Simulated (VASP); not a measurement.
# Bands of Si₃N₄ along high-symmetry lines

Si₃N₄ in the hexagonal space group P6₃/m, a = 7.577 Å and c = 2.893 Å. The bands below were taken from an LDA calculation by VASP (4 × 4 × 9 k-points). Dots are the computed points. Zero is the top of the valence band.

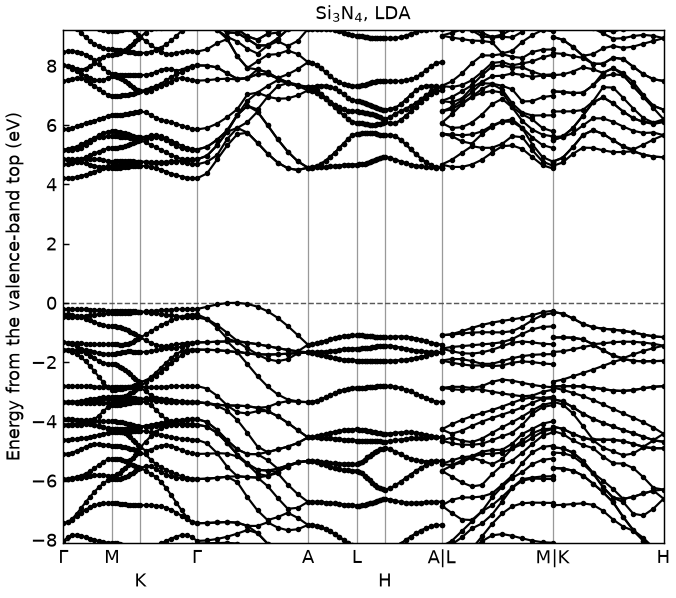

Along this path the valence-band top lies between Γ and A (about 36 % of the way from Γ) and the conduction-band bottom at Γ. That makes an indirect gap of 4.20 eV. Vertical transitions start at 4.41 eV, at Γ. Gaps from LDA tend to fall short of measured ones, often by a third or more.

Cost of the run (VASP, SCF and bands, LDA, Si3N4, 14 atoms, k-mesh 4×4×9, cutoff 520 eV): 3.6 min of wall time on 8 MPI ranks of AMD EPYC 7R43 (Zen 3), shared host.
